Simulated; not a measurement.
# Geometry relaxation of Ti6Al6Cl (part 1 of 2)

The run: geometry relaxation of Ti6Al6Cl (slab, 13 atoms in the cell). Method and program: DFT PBE, scalar-relativistic, plane waves, PAW, PAW set soft_1, no spin polarisation.

The structure derives from an entry of the Crystallography Open Database. The input holds or restrains some coordinates. Forces given for the steps count only the free coordinates. Figures and captions count atoms from 1; the log counts them from 0 in places.

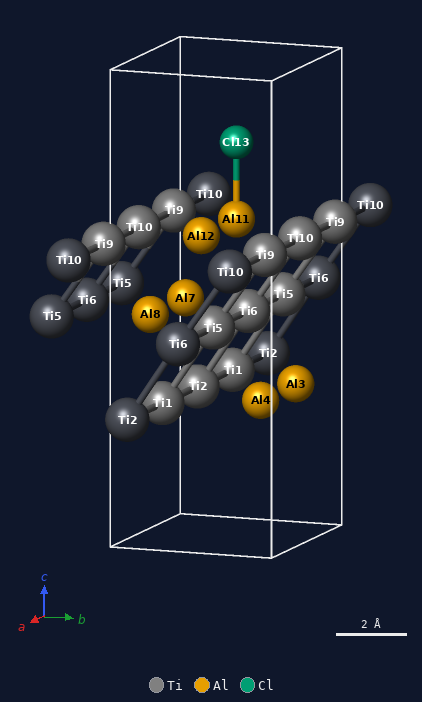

The starting structure (ball-and-stick view of the cell of the calculation, with the vacuum cut short, seen slightly off an axis; neighbours outside the cell are drawn fainter; atoms are numbered from 1 in the order of the input). An atom can appear more than once, as a periodic image.

### The input
```yaml
crystal:
  lattice:
    - [5.6437148484, 0.0, 0.0]
    - [0.0, 4.9580382202, 0.0]
    - [0.0, 0.0, 20.1871503241]
  atoms:
    - { symbol: Ti, position: [0.0, 0.32392942, 0.198145847] }
    - { symbol: Ti, position: [0.5, 0.32392942, 0.198145847] }
    - { symbol: Al, position: [0.25, 0.82392942, 0.198145847] }
    - { symbol: Al, position: [0.75, 0.82392942, 0.198145847] }
    - { symbol: Ti, position: [0.0, 0.6376472326, 0.3123548605] }
    - { symbol: Ti, position: [0.5, 0.6376472326, 0.3123548605] }
    - { symbol: Al, position: [0.25, 0.1401678783, 0.3113266784] }
    - { symbol: Al, position: [0.75, 0.1401678783, 0.3113266784] }
    - { symbol: Ti, position: [0.0, 0.9594831316, 0.4225709848] }
    - { symbol: Ti, position: [0.5, 0.9594831316, 0.4225709848] }
    - { symbol: Al, position: [0.25, 0.4565330558, 0.4303306898] }
    - { symbol: Al, position: [0.75, 0.4565330558, 0.4303306898] }
    - { symbol: Cl, position: [0.25, 0.4565330558, 0.5412923641] }
basis:
  ecutwfc: 420
kpoints:
  mp_grid: { grid: [5, 6, 1] }
hamiltonian:
  xc: pbe
  pseudopotentials: { kind: paw, paw: { folder: soft_1 } }
scf:
  occupations: { method: gaussian, width: 0.1 }
output:
  forces: true
  eigenvalues: true
relax:
  adjacent_minimum: "off"
  f_tol: 0.025
  max_steps: 16
  constraints:
    - { sites: [0, 1, 2, 3, 4, 5, 6, 7, 8, 9, 10, 11] }
    - { sites: [12], fix: xy }
efield:
  axis: 3
  dipole_correction: true
  ramp_width: 0.04
```

Hardware: 4 threads of Arm Neoverse N1, 98 GiB of memory available, shared host.

Command:
```bash
dft run input.yaml --threads 4 --pin off --max-ram 12288MiB --backend cpu --events-out ev --progress --plain --runs-dir out
```

### The program's output
```
Engine: dft, aarch64-unknown-linux-gnu
Pseudopotentials: kind: paw
Pseudopotential: Ti, paw, valence charge 12, recommended cutoff 420 eV (normal), [file]
Pseudopotential: Al, paw, valence charge 3, recommended cutoff 420 eV (normal), [file]
Pseudopotential: Cl, paw, valence charge 7, recommended cutoff 420 eV (normal), [file]
Functional definition: PBE
  parameter kappa = 0.804
  parameter beta = 0.06672455060314922
  exchange = pbe_x(kappa = kappa, mu = beta*pi^2/3)
  correlation = pbe_c(beta = beta)
Crystal: 13 atoms, lattice volume = 564.872 Å³
Basis set: ecut = 420 eV, 11073 PW (Γ), exchange–correlation on 80×72×270 points (8 copies of the dense FFT grid, shifted against one another)
Bands: 62, of which v1, the nominal top of the filled ones, is band 49 counted from 1 (48 counted from 0)
Symmetry: 2 space group operations
Space group: Pm (ITA 6), of the structure as read, at distance tolerance 8.3e-5 Å
k-points: 12 of 30 (time reversal used)
Non-local potential: Ti, projectors of the file, l = 0: 3, l = 1: 2, l = 2: 3, l = 3: 1
Non-local potential: Al, projectors of the file, l = 0: 2, l = 1: 2, l = 2: 1
Non-local potential: Cl, projectors of the file, l = 0: 2, l = 1: 2, l = 2: 1
PAW form: soft (Blöchl's): semilocal exchange-correlation on the pseudo side does not see the compensation charge
PAW one-centre angular grid: Ti, 590 points (default); XC on 64 Gauss nodes
PAW one-centre angular grid: Al, 110 points (default); XC on 64 Gauss nodes
PAW one-centre angular grid: Cl, 110 points (default); XC on 64 Gauss nodes
Initial density: superposition of atomic densities (neutral atoms: chi_scale 0, normalization atom)
Initial wavefunctions: pseudopotential atomic-orbital guess
Functional: x = pbe(κ = 0.804, μ = 0.2195149727645171), c = pbe(β = 0.06672455060314922)
SCF iter   1: F=—  HF=-19308.799514 eV  |F-HF|=—  |Δ(HF+E_count)|=         —  Δρ=3.82e-2  dr2=5.06e1  ethr=3.10e-3  p=-0.000 e·Å  D=-1.21e-6 V/Å  ΔV_dip=0.00 eV  dr2_dipole=2.46e-2  V_vac-E_F(+/−)=7.61/7.61 eV  ⟨swp⟩=8.9  Hψ=3823  notcnv=0
efield: sawtooth ramp at fractional position 0.8497 (placed from the atoms, in the widest stretch of the axis that holds none; the zero of the levels goes with the place), width 0.0400; the density the first Hamiltonian is built on has a dipole p = -0.000 e·Å; the dipole correction subtracts the counter field D = -1.21e-6 V/Å, which shifts the + side's vacuum level by +0.00 eV against the − side's; the planar-averaged density in the ramp window peaks in size at 1.1e-6 e/Å³
preconditioner: auto → LDOS  [metal: Δε(μ)=0.031 eV  Ē_g=4.341 eV  σ=0.100 eV  W_gap=0.17  n_scr=84 (ndim 8)  ℏωp=10.9 eV  f_vac=0.499  D(μ)=10.52/eV (n_scr^D=66)  β→1.0]
SCF iter   2: F=—  HF=-19304.147526 eV  |F-HF|=—  |Δ(HF+E_count)|=    4.65e0  Δρ=3.56e-2  dr2=2.58e1  ethr=3.10e-3  p=-0.124 e·Å  D=-3.96e-2 V/Å  ΔV_dip=0.80 eV  dr2_dipole=1.39e0  V_vac-E_F(+/−)=4.93/4.13 eV  ⟨swp⟩=4.2  Hψ=1995  notcnv=0  defer=51
SCF iter   3: F=—  HF=-19303.065470 eV  |F-HF|=—  |Δ(HF+E_count)|=    1.08e0  Δρ=8.08e-3  dr2=1.69e0  ethr=3.10e-3  p=-0.115 e·Å  D=-3.70e-2 V/Å  ΔV_dip=0.75 eV  dr2_dipole=3.68e-2  V_vac-E_F(+/−)=5.77/5.02 eV  ⟨swp⟩=3.3  Hψ=1641  notcnv=0  defer=44
SCF iter   4: F=—  HF=-19302.952244 eV  |F-HF|=—  |Δ(HF+E_count)|=   1.13e-1  Δρ=2.68e-3  dr2=7.21e-2  ethr=1.74e-3  p=-0.157 e·Å  D=-5.01e-2 V/Å  ΔV_dip=1.01 eV  dr2_dipole=7.58e-5  V_vac-E_F(+/−)=5.43/4.42 eV  ⟨swp⟩=2.1  Hψ=938  notcnv=0  defer=44
SCF iter   5: F=—  HF=-19302.946946 eV  |F-HF|=—  |Δ(HF+E_count)|=   5.30e-3  Δρ=1.83e-3  dr2=3.82e-2  ethr=7.43e-5  p=-0.161 e·Å  D=-5.17e-2 V/Å  ΔV_dip=1.04 eV  dr2_dipole=4.73e-4  V_vac-E_F(+/−)=5.29/4.25 eV  ⟨swp⟩=2.8  Hψ=1411  notcnv=0  defer=47
SCF iter   6: F=—  HF=-19302.949313 eV  |F-HF|=—  |Δ(HF+E_count)|=   2.37e-3  Δρ=7.30e-4  dr2=3.84e-3  ethr=3.94e-5  p=-0.162 e·Å  D=-5.18e-2 V/Å  ΔV_dip=1.05 eV  dr2_dipole=1.01e-4  V_vac-E_F(+/−)=5.26/4.22 eV  ⟨swp⟩=1.7  Hψ=783  notcnv=0  defer=47
SCF iter   7: F=—  HF=-19302.950413 eV  |F-HF|=—  |Δ(HF+E_count)|=   1.10e-3  Δρ=2.71e-4  dr2=7.42e-4  ethr=3.96e-6  p=-0.162 e·Å  D=-5.20e-2 V/Å  ΔV_dip=1.05 eV  dr2_dipole=3.05e-5  V_vac-E_F(+/−)=5.25/4.20 eV  ⟨swp⟩=2.0  Hψ=918  notcnv=0  defer=47
SCF iter   8: F=—  HF=-19302.950724 eV  |F-HF|=—  |Δ(HF+E_count)|=   3.12e-4  Δρ=9.84e-5  dr2=6.56e-5  ethr=7.65e-7  p=-0.162 e·Å  D=-5.19e-2 V/Å  ΔV_dip=1.05 eV  dr2_dipole=2.28e-6  V_vac-E_F(+/−)=5.25/4.20 eV  ⟨swp⟩=2.0  Hψ=1023  notcnv=0  defer=45
SCF iter   9: F=-19302.950788 eV  HF=-19302.950776 eV  |F-HF|=1.15e-5  |Δ(HF+E_count)|=   5.18e-5  Δρ=3.57e-5  dr2=4.98e-6  ethr=1.61e-8  p=-0.162 e·Å  D=-5.20e-2 V/Å  ΔV_dip=1.05 eV  dr2_dipole=2.15e-7  V_vac-E_F(+/−)=5.25/4.20 eV  ⟨swp⟩=17.8  Hψ=4136  notcnv=0
SCF 1 converged in 9 iterations: F = -19302.950788 eV  dr2 = 4.98e-6
  greatest PAW one-centre occupation: 0.999 electrons in one spin orbital (limit 2), on the Ti atom at site 1 (counted from 0), in its partial waves of l = 0
relax step   1: F+E_penalty+E_count = -19302.95078780 eV  Δ(F+E_penalty+E_count) = +0.000e0 eV  max|allowed force component| = 7.051e-2 eV/Å  Δτ_max = 0.0000 Å  (9 SCF iters, dr2 threshold 1.56e-5 eV, accepted)
Initial density: handed on by an earlier stage of this run
Initial wavefunctions: those handed on with the density
iter 1 solved again at ethr=2.08e-7 eV; its pass at ethr=3.10e-3 eV (dr2=2.01e-4 eV) is discarded
SCF iter   1: F=—  HF=-19302.950902 eV  |F-HF|=—  |Δ(HF+E_count)|=         —  Δρ=9.28e-5  dr2=2.11e-4  ethr=2.08e-7  p=-0.162 e·Å  D=-5.20e-2 V/Å  ΔV_dip=1.05 eV  dr2_dipole=9.63e-5  V_vac-E_F(+/−)=5.25/4.20 eV  ⟨swp⟩=2.0  Hψ=1893  notcnv=0
efield: sawtooth ramp at fractional position 0.8497 (handed on by an earlier solve), width 0.0400; the density the first Hamiltonian is built on has a dipole p = -0.162 e·Å; the dipole correction subtracts the counter field D = -5.20e-2 V/Å, which shifts the + side's vacuum level by +1.05 eV against the − side's; the planar-averaged density in the ramp window peaks in size at 4.0e-6 e/Å³
preconditioner: auto → LDOS  [metal: Δε(μ)=0.011 eV  Ē_g=4.175 eV  σ=0.100 eV  W_gap=0.06  n_scr=84 (ndim 8)  ℏωp=10.9 eV  f_vac=0.518  D(μ)=14.25/eV (n_scr^D=92)  β→1.0]
SCF iter   2: F=—  HF=-19302.950894 eV  |F-HF|=—  |Δ(HF+E_count)|=   7.85e-6  Δρ=7.82e-5  dr2=4.88e-5  ethr=2.08e-7  p=-0.164 e·Å  D=-5.27e-2 V/Å  ΔV_dip=1.06 eV  dr2_dipole=3.14e-6  V_vac-E_F(+/−)=5.26/4.20 eV  ⟨swp⟩=2.8  Hψ=1005  notcnv=0
SCF iter   3: F=—  HF=-19302.951014 eV  |F-HF|=—  |Δ(HF+E_count)|=   1.19e-4  Δρ=2.72e-5  dr2=1.04e-5  ethr=5.04e-8  p=-0.164 e·Å  D=-5.25e-2 V/Å  ΔV_dip=1.06 eV  dr2_dipole=3.26e-7  V_vac-E_F(+/−)=5.26/4.20 eV  ⟨swp⟩=3.0  Hψ=1071  notcnv=0
SCF iter   4: F=—  HF=-19302.951013 eV  |F-HF|=—  |Δ(HF+E_count)|=   3.63e-7  Δρ=1.05e-5  dr2=1.54e-6  ethr=1.08e-8  p=-0.164 e·Å  D=-5.26e-2 V/Å  ΔV_dip=1.06 eV  dr2_dipole=3.99e-9  V_vac-E_F(+/−)=5.26/4.20 eV  ⟨swp⟩=2.4  Hψ=1003  notcnv=0
SCF iter   5: F=—  HF=-19302.951014 eV  |F-HF|=—  |Δ(HF+E_count)|=   6.83e-7  Δρ=3.92e-6  dr2=1.81e-7  ethr=1.59e-9  p=-0.164 e·Å  D=-5.26e-2 V/Å  ΔV_dip=1.06 eV  dr2_dipole=2.07e-10  V_vac-E_F(+/−)=5.26/4.20 eV  ⟨swp⟩=2.0  Hψ=927  notcnv=0
SCF iter   6: F=-19302.951014 eV  HF=-19302.951014 eV  |F-HF|=2.92e-8  |Δ(HF+E_count)|=   7.75e-8  Δρ=1.32e-6  dr2=2.48e-8  ethr=1.03e-10  p=-0.164 e·Å  D=-5.26e-2 V/Å  ΔV_dip=1.06 eV  dr2_dipole=5.40e-9  V_vac-E_F(+/−)=5.26/4.20 eV  ⟨swp⟩=8.8  Hψ=3027  notcnv=0
SCF 2 converged in 6 iterations: F = -19302.951014 eV  dr2 = 2.48e-8
relax step   2: F+E_penalty+E_count = -19302.95101424 eV  Δ(F+E_penalty+E_count) = -2.264e-4 eV  max|allowed force component| = 3.097e-2 eV/Å  Δτ_max = 0.0044 Å  (6 SCF iters, accepted)
SCF iter   1: F=—  HF=-19302.950941 eV  |F-HF|=—  |Δ(HF+E_count)|=         —  Δρ=6.88e-5  dr2=1.40e-4  ethr=1.35e-6  p=-0.164 e·Å  D=-5.26e-2 V/Å  ΔV_dip=1.06 eV  dr2_dipole=6.50e-5  V_vac-E_F(+/−)=5.26/4.20 eV  ⟨swp⟩=2.0  Hψ=1087  notcnv=0
efield: sawtooth ramp at fractional position 0.8497 (handed on by an earlier solve), width 0.0400; the density the first Hamiltonian is built on has a dipole p = -0.164 e·Å; the dipole correction subtracts the counter field D = -5.26e-2 V/Å, which shifts the + side's vacuum level by +1.06 eV against the − side's; the planar-averaged density in the ramp window peaks in size at 4.0e-6 e/Å³
preconditioner: auto → LDOS  [metal: Δε(μ)=0.011 eV  Ē_g=4.172 eV  σ=0.100 eV  W_gap=0.06  n_scr=84 (ndim 8)  ℏωp=10.9 eV  f_vac=0.518  D(μ)=14.24/eV (n_scr^D=92)  β→1.0]
SCF iter   2: F=—  HF=-19302.950946 eV  |F-HF|=—  |Δ(HF+E_count)|=   4.84e-6  Δρ=6.26e-5  dr2=3.32e-5  ethr=1.44e-7  p=-0.166 e·Å  D=-5.32e-2 V/Å  ΔV_dip=1.07 eV  dr2_dipole=1.62e-6  V_vac-E_F(+/−)=5.27/4.20 eV  ⟨swp⟩=3.0  Hψ=1193  notcnv=0
SCF iter   3: F=—  HF=-19302.951069 eV  |F-HF|=—  |Δ(HF+E_count)|=   1.23e-4  Δρ=1.92e-5  dr2=6.21e-6  ethr=3.42e-8  p=-0.166 e·Å  D=-5.30e-2 V/Å  ΔV_dip=1.07 eV  dr2_dipole=1.94e-7  V_vac-E_F(+/−)=5.27/4.20 eV  ⟨swp⟩=3.0  Hψ=1088  notcnv=0
SCF iter   4: F=—  HF=-19302.951068 eV  |F-HF|=—  |Δ(HF+E_count)|=   1.01e-6  Δρ=7.14e-6  dr2=1.02e-6  ethr=6.40e-9  p=-0.166 e·Å  D=-5.31e-2 V/Å  ΔV_dip=1.07 eV  dr2_dipole=3.00e-11  V_vac-E_F(+/−)=5.27/4.20 eV  ⟨swp⟩=2.7  Hψ=996  notcnv=0
SCF iter   5: F=-19302.951068 eV  HF=-19302.951068 eV  |F-HF|=1.56e-9  |Δ(HF+E_count)|=   1.13e-7  Δρ=2.41e-6  dr2=7.59e-8  ethr=1.03e-10  p=-0.166 e·Å  D=-5.31e-2 V/Å  ΔV_dip=1.07 eV  dr2_dipole=3.28e-9  V_vac-E_F(+/−)=5.27/4.20 eV  ⟨swp⟩=7.9  Hψ=3414  notcnv=0
SCF 3 converged in 5 iterations: F = -19302.951068 eV  dr2 = 7.59e-8
relax step   3: F+E_penalty+E_count = -19302.95106833 eV  Δ(F+E_penalty+E_count) = -5.409e-5 eV  max|allowed force component| = 2.670e-4 eV/Å  Δτ_max = 0.0035 Å  (5 SCF iters, accepted)
```

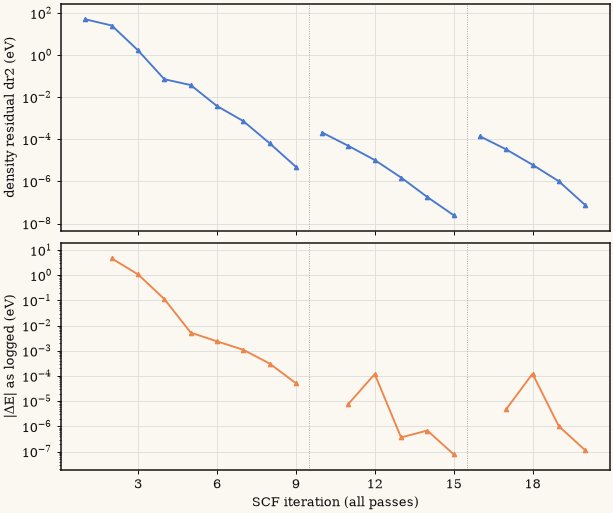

Convergence of the self-consistent field: density residual dr2 and size of the energy change against the SCF iteration. The dotted lines part the SCF passes of the relaxation: geometry steps, rejected trials and re-solves on a re-selected basis. The passes take 9, 6 and 5 iterations.

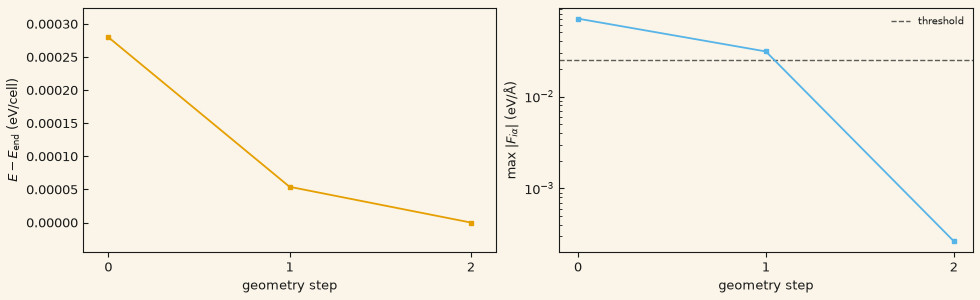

Progress of the restrained relaxation, step by step (the first geometry is step 0 here and step 1 in the log). Over 2 geometry steps the energy falls by 0.3 meV per cell of the calculation. Largest force component: 0.071 eV/Å at the start, 0.00027 eV/Å at the end. The largest move is that of Cl13, 0.008 Å. Ti and Al stay in place. The lattice vectors keep their values. Among the contacts that change: Al11–Cl13 2.240 → 2.248 Å. (Atoms are counted from 1 in the order of the input.)

The PBE relaxation behind this (13 atoms in its input) took 62 s on 4 threads of Arm Neoverse N1. The machine was shared, so the time is rough. The program was a development build.
